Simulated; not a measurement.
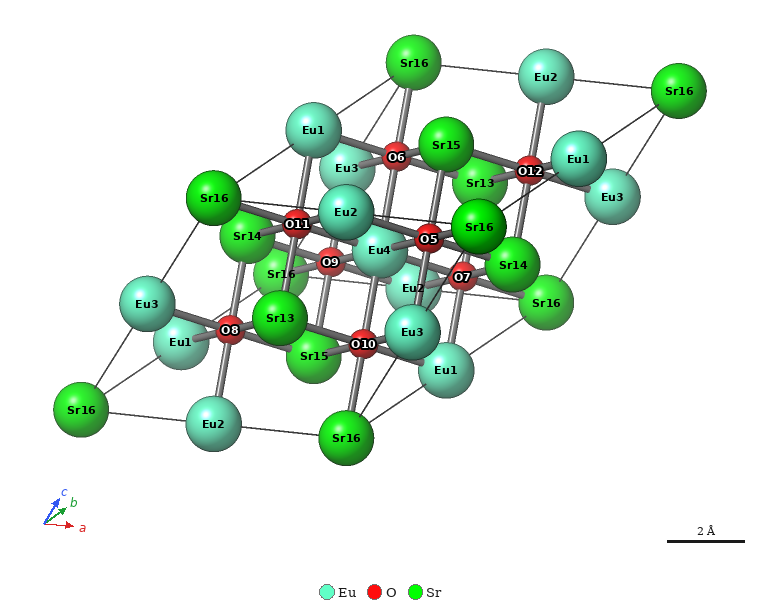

*The structure (ball-and-stick view of the cell of the calculation, seen at an oblique angle; atoms are numbered from 1 in the order of the input). An atom can appear more than once, as a periodic image.*

**Run report: SrEuO$_{2}$, single-point calculation (part 1 of 2)**

- system: SrEuO$_{2}$ (R-3m, 16 atoms in the cell)
- method: DFT, PBEsol, plane waves, PAW, Ueff = 6 eV on Eu f, spin-polarised

The structure derives from a Materials Project entry. Figures and captions count atoms from 1; the log counts them from 0 in places.

## Input file
```yaml
crystal:
  lattice:
    - [-3.6106619665, 2.0846166583, -5.8960156306]
    - [3.6106619665, 2.0846166583, -5.8960156306]
    - [0.0, -4.1692333166, -5.8960156306]
  atoms:
    - { symbol: Eu, position: [1.0, 0.5, 1.0], spin: 7.4 }
    - { symbol: Eu, position: [0.5, 1.0, 1.0], spin: 7.4 }
    - { symbol: Eu, position: [1.0, 1.0, 0.5], spin: 7.4 }
    - { symbol: Eu, position: [0.5, 0.5, 0.5], spin: 7.4 }
    - { symbol: O, position: [0.7496020333, 0.2496020333, 0.7496020333] }
    - { symbol: O, position: [0.2496020333, 0.7496020333, 0.7496020333] }
    - { symbol: O, position: [0.7496020333, 0.7496020333, 0.2496020333] }
    - { symbol: O, position: [0.2496020333, 0.2496020333, 0.2496020333] }
    - { symbol: O, position: [0.2503979667, 0.7503979667, 0.2503979667] }
    - { symbol: O, position: [0.7503979667, 0.2503979667, 0.2503979667] }
    - { symbol: O, position: [0.2503979667, 0.2503979667, 0.7503979667] }
    - { symbol: O, position: [0.7503979667, 0.7503979667, 0.7503979667] }
    - { symbol: Sr, position: [0.5, 0.0, 0.5] }
    - { symbol: Sr, position: [0.0, 0.5, 0.5] }
    - { symbol: Sr, position: [0.5, 0.5, 0.0] }
    - { symbol: Sr, position: [0.0, 0.0, 0.0] }
basis:
  ecutwfc: 420
kpoints:
  mp_grid: { grid: [4, 4, 4] }
hamiltonian:
  xc: pbesol
  hubbard: { sites: [{ species: Eu, l: f, u_eff: 6.0 }] }
scf:
  occupations: { method: gaussian, width: 0.02 }
  lower_state_search: "off"
  convergence: { dr2_threshold: 1.0e-09 }
output:
  forces: true
  eigenvalues: true
  stress: true
magnetization:
  spin_polarized: true
```

Command:
```bash
dft run input.yaml --threads 8 --pin off --max-ram 14336MiB --backend cpu --events-out ev --progress --plain --runs-dir out
```

## Log
```
Eu: projections on atomic orbitals take those of the free atom [Kr 4d10] 4f7 5s2 5p6 5d0 6s2, of charge +0.00 (hamiltonian.pseudopotentials.projection_atoms); the dataset's partial waves leave at most 1.0e-3 of an orbital's norm unspanned inside its sphere
O: projections on atomic orbitals take those of the free atom [He] 2s2 2p4, of charge +0.00 (hamiltonian.pseudopotentials.projection_atoms); the dataset's partial waves leave at most 1.9e-8 of an orbital's norm unspanned inside its sphere
Sr: projections on atomic orbitals take those of the free atom [Ar 3d10] 4s2 4p6 5s2, of charge +0.00 (hamiltonian.pseudopotentials.projection_atoms); the dataset's partial waves leave at most 2.8e-6 of an orbital's norm unspanned inside its sphere
Engine: dft, aarch64-unknown-linux-gnu
Pseudopotentials: kind: paw
Pseudopotential: Eu, paw, valence charge 17, recommended cutoff 420 eV (normal), Eu.paw
Pseudopotential: O, paw, valence charge 6, recommended cutoff 420 eV (normal), O.paw
Pseudopotential: Sr, paw, valence charge 10, recommended cutoff 420 eV (normal), Sr.paw
Functional definition: PBEsol
  exchange = pbesol_x
  correlation = pbesol_c
Crystal: 16 atoms, lattice volume = 266.270 Å³
Basis set: ecut = 420 eV, 5161 PW (Γ), exchange–correlation on 100×100×100 points (8 copies of the dense FFT grid, shifted against one another)
Bands: 112, of which v1, the nominal top of the filled ones, is band 78 counted from 1 (77 counted from 0)
Symmetry: 48 space group operations
Space group: R-3m (ITA 166), of the structure as read, at distance tolerance 6.4e-5 Å
Magnetic group: BNS 166.97 (UNI 1327), of the structure as read, at distance tolerance 6.4e-5 Å
k-points: 13 of 64
Non-local potential: Eu, projectors of the file, l = 0: 3, l = 1: 2, l = 2: 2, l = 3: 3
Non-local potential: O, projectors of the file, l = 0: 2, l = 1: 2, l = 2: 1
Non-local potential: Sr, projectors of the file, l = 0: 3, l = 1: 2, l = 2: 2
PAW form: soft (Blöchl's): semilocal exchange-correlation on the pseudo side does not see the compensation charge
PAW frozen core: Eu, regenerated for the run's functional, and the local potential with it (the file was generated under x = pbe(κ = 0.804, μ = 0.2195149727645171), c = pbe(β = 0.06672455060314922))
PAW frozen core: O, regenerated for the run's functional, and the local potential with it (the file was generated under x = pbe(κ = 0.804, μ = 0.2195149727645171), c = pbe(β = 0.06672455060314922))
PAW frozen core: Sr, regenerated for the run's functional, and the local potential with it (the file was generated under x = pbe(κ = 0.804, μ = 0.2195149727645171), c = pbe(β = 0.06672455060314922))
PAW one-centre angular grid: Eu, 590 points (default); XC on 64 Gauss nodes
PAW one-centre angular grid: O, 110 points (default); XC on 64 Gauss nodes
PAW one-centre angular grid: Sr, 110 points (default); XC on 64 Gauss nodes
Initial density: superposition of atomic densities (chi_scale 0.1, normalization cell, long waves kept (reshape's long-wave potential 0.18 eV rms))
Starting moments: Σ|m| = 29.6 μB on 4 of 16 sites
Initial wavefunctions: pseudopotential atomic-orbital guess
Functional: x = pbesol(κ = 0.804, μ = 0.12345679012345678), c = pbesol(β = 0.046)
SCF iter   1: F=—  HF=-53133.501805 eV  |F-HF|=—  |Δ(HF+E_count)|=         —  Δρ=2.32e-1 (↑2.32e-1 ↓1.85e-1)  dr2=2.42e1  dr2_m=1.04e2  M=28.000 μB ∫|m|=29.193 μB  β_m=1.00  ethr=3.10e-3  ⟨swp⟩=15.5  Hψ=22154  notcnv=0  defer=20
preconditioner: auto → Resta (q_TF=auto, 2.496 Å⁻¹)  ε∞=4.4  [insulator: Δε(μ)=0.647 eV  Ē_g=14.656 eV  σ=0.020 eV  W_gap=1.00  n_scr=64 (ndim 8)  ℏωp=26.9 eV  f_vac=0.000  D(μ)=0.00/eV (n_scr^D=0)  ε∞_Penn≈4.4]
spin=Collinear: Resta preconditioning applied to the charge; magnetization (m = ρ↑ − ρ↓) channel mixes plain (no charge-response kernel on spin).
SCF iter   2: F=—  HF=-53105.941436 eV  |F-HF|=—  |Δ(HF+E_count)|=    2.76e1  Δρ=3.90e-2 (↑3.90e-2 ↓2.45e-2)  dr2=1.04e1  dr2_m=1.52e0  M=28.000 μB ∫|m|=28.886 μB  β_m=1.00  ethr=3.10e-3  ⟨swp⟩=4.5  Hψ=7524  notcnv=0  defer=387
SCF iter   3: F=—  HF=-53114.507368 eV  |F-HF|=—  |Δ(HF+E_count)|=    8.57e0  Δρ=1.00e-2 (↑1.00e-2 ↓9.05e-3)  dr2=1.85e0  dr2_m=1.99e-2  M=28.000 μB ∫|m|=28.849 μB  β_m=1.00  ethr=3.10e-3  ⟨swp⟩=5.7  Hψ=6321  notcnv=0  defer=387
SCF iter   4: F=—  HF=-53124.710018 eV  |F-HF|=—  |Δ(HF+E_count)|=    1.02e1  Δρ=6.03e-3 (↑5.11e-3 ↓6.03e-3)  dr2=1.81e-1  dr2_m=1.92e-2  M=28.000 μB ∫|m|=28.887 μB  β_m=0.30  ethr=1.19e-3  ⟨swp⟩=5.6  Hψ=7011  notcnv=0  defer=409
SCF iter   5: F=—  HF=-53131.644473 eV  |F-HF|=—  |Δ(HF+E_count)|=    6.93e0  Δρ=5.35e-3 (↑2.51e-3 ↓5.35e-3)  dr2=7.32e-2  dr2_m=2.43e-2  M=28.000 μB ∫|m|=28.849 μB  β_m=0.30  ethr=1.16e-4  ⟨swp⟩=4.6  Hψ=6571  notcnv=0  defer=408
Mixer restart at iter 5: flushing history
spin-set hold released at iteration 5 (site moments contracting): the magnetisation degrees of freedom join the quasi-Newton model from the next iteration; the mixer history was flushed
SCF iter   6: F=—  HF=-53134.044878 eV  |F-HF|=—  |Δ(HF+E_count)|=    2.40e0  Δρ=5.10e-3 (↑2.76e-3 ↓5.10e-3)  dr2=2.72e-2  dr2_m=3.44e-2  M=28.000 μB ∫|m|=28.839 μB  β_m=0.61  ethr=4.69e-5  ⟨swp⟩=3.7  Hψ=5505  notcnv=0  defer=404
SCF iter   7: F=—  HF=-53136.419795 eV  |F-HF|=—  |Δ(HF+E_count)|=    2.37e0  Δρ=1.86e-3 (↑1.46e-3 ↓1.86e-3)  dr2=8.22e-3  dr2_m=4.86e-3  M=28.000 μB ∫|m|=28.833 μB  β_m=0.64  ethr=1.74e-5  ⟨swp⟩=4.7  Hψ=7578  notcnv=0  defer=400
SCF iter   8: F=—  HF=-53136.430215 eV  |F-HF|=—  |Δ(HF+E_count)|=   1.04e-2  Δρ=1.51e-3 (↑1.51e-3 ↓7.54e-4)  dr2=2.98e-3  dr2_m=2.48e-3  M=28.000 μB ∫|m|=28.842 μB  β_m=0.70  ethr=5.27e-6  ⟨swp⟩=3.6  Hψ=5351  notcnv=0  defer=397
SCF iter   9: F=—  HF=-53136.430372 eV  |F-HF|=—  |Δ(HF+E_count)|=   1.57e-4  Δρ=2.90e-4 (↑2.90e-4 ↓2.90e-4)  dr2=6.91e-5  dr2_m=1.91e-4  M=28.000 μB ∫|m|=28.848 μB  β_m=0.79  ethr=1.91e-6  ⟨swp⟩=2.5  Hψ=4600  notcnv=0  defer=396
SCF iter  10: F=—  HF=-53136.430506 eV  |F-HF|=—  |Δ(HF+E_count)|=   1.34e-4  Δρ=8.48e-5 (↑6.42e-5 ↓8.48e-5)  dr2=1.35e-5  dr2_m=1.12e-5  M=28.000 μB ∫|m|=28.852 μB  β_m=0.89  ethr=4.43e-8  ⟨swp⟩=2.1  Hψ=4152  notcnv=0  defer=396
SCF iter  11: F=—  HF=-53136.430228 eV  |F-HF|=—  |Δ(HF+E_count)|=   2.78e-4  Δρ=3.60e-5 (↑3.60e-5 ↓1.91e-5)  dr2=6.74e-6  dr2_m=2.37e-7  M=28.000 μB ∫|m|=28.855 μB  β_m=0.67  ethr=8.68e-9  ⟨swp⟩=2.1  Hψ=4761  notcnv=0  defer=397
SCF iter  12: F=—  HF=-53136.430226 eV  |F-HF|=—  |Δ(HF+E_count)|=   2.06e-6  Δρ=6.49e-6 (↑5.59e-6 ↓6.49e-6)  dr2=1.77e-7  dr2_m=3.22e-8  M=28.000 μB ∫|m|=28.855 μB  β_m=0.83  ethr=4.32e-9  ⟨swp⟩=2.1  Hψ=3878  notcnv=0  defer=397
SCF iter  13: F=—  HF=-53136.430226 eV  |F-HF|=—  |Δ(HF+E_count)|=   2.42e-7  Δρ=1.97e-6 (↑1.97e-6 ↓1.84e-6)  dr2=1.44e-8  dr2_m=5.84e-9  M=28.000 μB ∫|m|=28.855 μB  β_m=0.92  ethr=1.13e-10  ⟨swp⟩=2.1  Hψ=4564  notcnv=0  defer=397
SCF iter  14: F=-53136.430226 eV  HF=-53136.430226 eV  |F-HF|=1.89e-10  |Δ(HF+E_count)|=   1.83e-8  Δρ=5.47e-7 (↑5.47e-7 ↓2.65e-7)  dr2=5.42e-10  dr2_m=2.96e-10  M=28.000 μB ∫|m|=28.855 μB  ethr=1.00e-12  ⟨swp⟩=24.4  Hψ=25958  notcnv=0
SCF 1 converged in 14 iterations: F = -53136.430226 eV  dr2 = 5.42e-10
  greatest PAW one-centre occupation: 1.000 electrons in one spin orbital (limit 2), on the Eu atom at site 3 (counted from 0), in its partial waves of l = 0
```

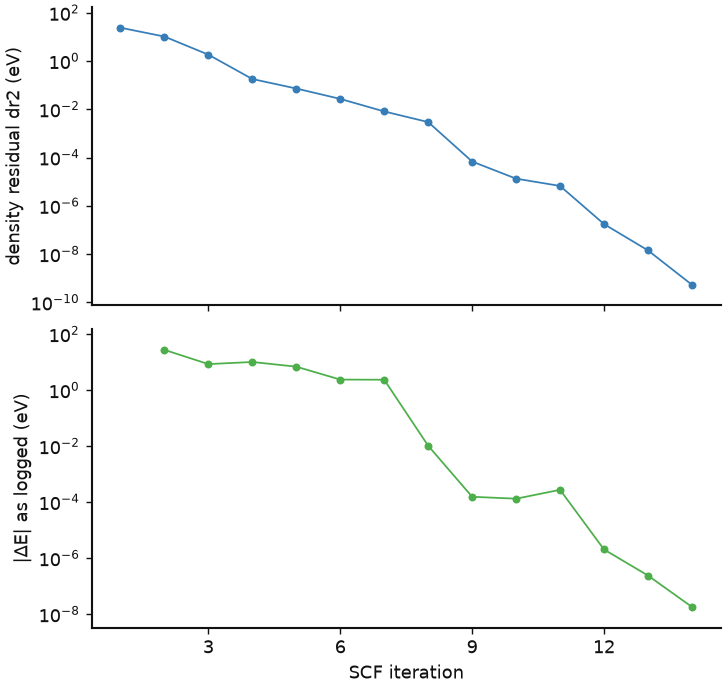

*Convergence of the self-consistent field: density residual dr2 and size of the energy change against the SCF iteration.*

The residual falls at every step.

```
SCF converged after 14 iterations
Magnetization: 28.0000 μB (92.0000 up, 64.0000 down)
Absolute magnetization: 28.8552 μB (∫|ρ↑−ρ↓|, with the PAW one-centre terms)
Spin contamination: 0.0452 ħ² per cell (⟨S²⟩ above its minimum at these occupations)
Per-site moments (μB) at R_I (Å): [(6.728700970312087, 1.051479565302755), (6.728700970312087, 1.051479565302755), (6.7287009703120875, 1.0514795653027549), (6.728700970312087, 1.051479565302755), (-0.04459114543181648, 1.0514795653027549), (-0.04459114543181653, 1.0514795653027549), (-0.04459114543181686, 1.051479565302755), (-0.04459114543181664, 1.051479565302755), (-0.04459114543181692, 1.051479565302755), (-0.04459114543181676, 1.051479565302755), (-0.04459114543181683, 1.051479565302755), (-0.04459114543181686, 1.051479565302755), (0.009193749762551629, 1.0548323869710545), (0.009193749762551655, 1.0548323869710545), (0.009193749762550798, 1.0548323869710545), (0.009193749762551507, 1.0548323869710543)]
Free energy (F): -53136.430226 eV
Harris-Foulkes:  -53136.430226 eV  (|F-HF|=1.89e-10)
Internal energy: -53136.430226 eV  (E = F + TS)
E sigma→0 (E₀):  -53136.430226 eV
Fermi energy:    11.629487 eV
--- Per-component energies (eV) ---
  E_band       = -27.109929
  E_kinetic    = 3802.335384
  E_local      = -11935.442636  (includes V_loc(G=0)·N_el)
  E_nonlocal   = 3124.483594
  E_hartree    = 4323.205803
  E_xc         = -1986.634089
  E_vxc        = -2221.486473  (∫ρ·V_xc dr)
  E_hubbard    = 0.860000  (on-site DFT+U / exact-exchange correction)
  E_vhub       = -81.957298  (the Hubbard potential's part of the band-sum identity)
  E_paw        = -36955.228688  (= ΣΔE_a)
  E_vpaw       = -1361.471154  (= ΣTr[D̂ρ^β])
  E_aug_tail   = 0.019203  (compensation charges beyond the density's cutoff)
  E_ewald      = -13513.195815
  E_core_change = 3.167017  (= ΣΔE_core)
  E_smearing   = -0.000000  (= −TS)
  E_closure    = -0.000000  (closes the sum)
  Σ components = -53136.430226   (vs F -53136.430226, Δ=0.00e0)
```

The run behind this (16 atoms in its input) took 20 s (wall time) on 8 threads of Arm Neoverse V1, with a peak memory of 2 GiB. The host was shared with other jobs. The program was a development build.
